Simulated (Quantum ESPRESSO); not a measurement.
# Bands of MgTe along high-symmetry lines

MgTe (space group P6₃/mmc, No. 194); a = 4.182 Å and c = 6.799 Å. These bands were calculated in Quantum ESPRESSO with the PBEsol functional (a plane-wave cutoff of 612 eV and 6 × 6 × 4 k-points). Dots are the computed points. Zero is the top of the valence band.

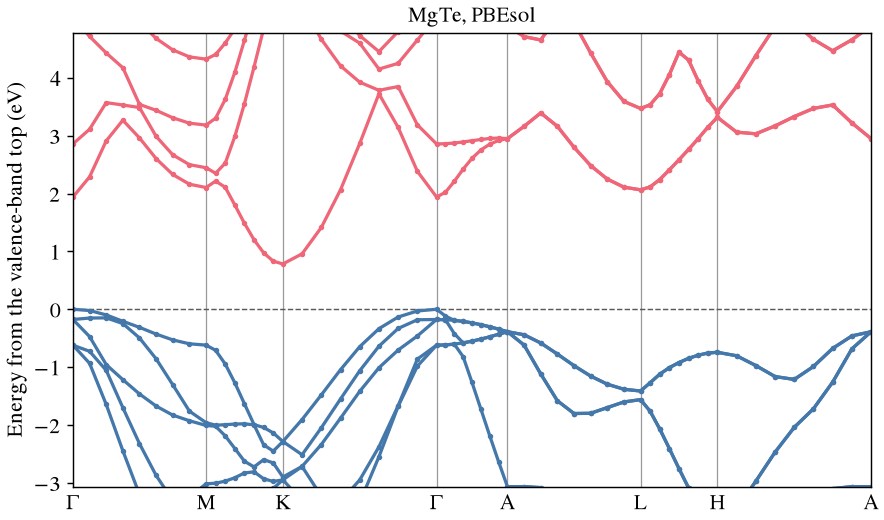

Along this path the valence-band top lies at Γ and the conduction-band bottom at K. That makes an indirect gap of 0.78 eV. Vertical transitions start at 1.94 eV, at Γ. No spin–orbit coupling is included, which for Te changes the bands noticeably. This is not the usual form of MgTe, which has the space group P6₃mc.

| point | highest filled (eV) | lowest empty (eV) | difference (eV) |
| --- | --- | --- | --- |
| Γ | 0.00 | 1.94 | 1.94 |
| M | −0.62 | 2.10 | 2.72 |
| K | −2.29 | 0.78 | 3.07 |
| A | −0.39 | 2.95 | 3.34 |
| L | −1.41 | 2.06 | 3.48 |
| H | −0.74 | 3.32 | 4.06 |

Measured cost of this study's runs, whether or not they are used above (Quantum ESPRESSO's pw.x, PBEsol, MgTe, 4 atoms, cutoff 45 Ry), all on 8 MPI ranks of Arm Neoverse V1, shared host:

| run | k-mesh | wall time |
| --- | --- | --- |
| SCF | 6×6×4 | 7 s |
| bands at fixed density | – | 13 s |

Each time is that of one step. Some steps read the files of earlier runs, which need not all be listed here.

[This study's Quantum ESPRESSO runs used version 7.5.]
